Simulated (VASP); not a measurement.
# Density of states of Tl

Tl (space group P6₃/mmc, No. 194), with a = 3.425 Å and c = 10.718 Å. Calculated in VASP with the LDA functional (11 × 11 × 3 k-points). The cell was relaxed with LDA. Zero is the Fermi level.

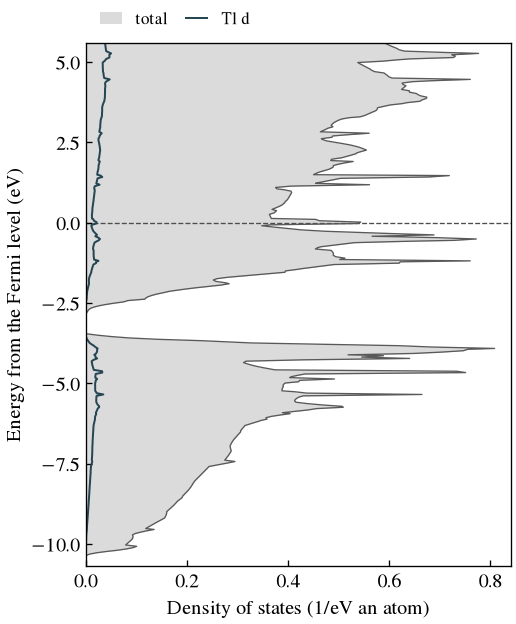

The density of states at the Fermi level is 0.57 per eV and atom. By $\gamma = \pi^2 k_B^2 N(E_F)/3$ this means an electronic heat capacity of 1.3 mJ/(mol K²) times the temperature, before electron–phonon coupling raises it. From about −2.5 eV up to zero the filled states follow one another without a break and hold 1 electron an atom. Below them, between −10.2 and −3.6 eV, lie states for 2 electrons. The run's other 10 electrons an atom lie deeper. The curves by orbital count only what lies inside spheres round the atoms. The run leaves out spin–orbit coupling, which for Tl splits and shifts bands noticeably. Whether Tl takes this structure at room conditions isn't tested here.

The run (VASP, SCF and DOS, LDA, Tl, 4 atoms, k-mesh 11×11×3, cutoff 400 eV) took 12 s on 2 MPI ranks of Intel Xeon 6975P-C (Granite Rapids), shared host.
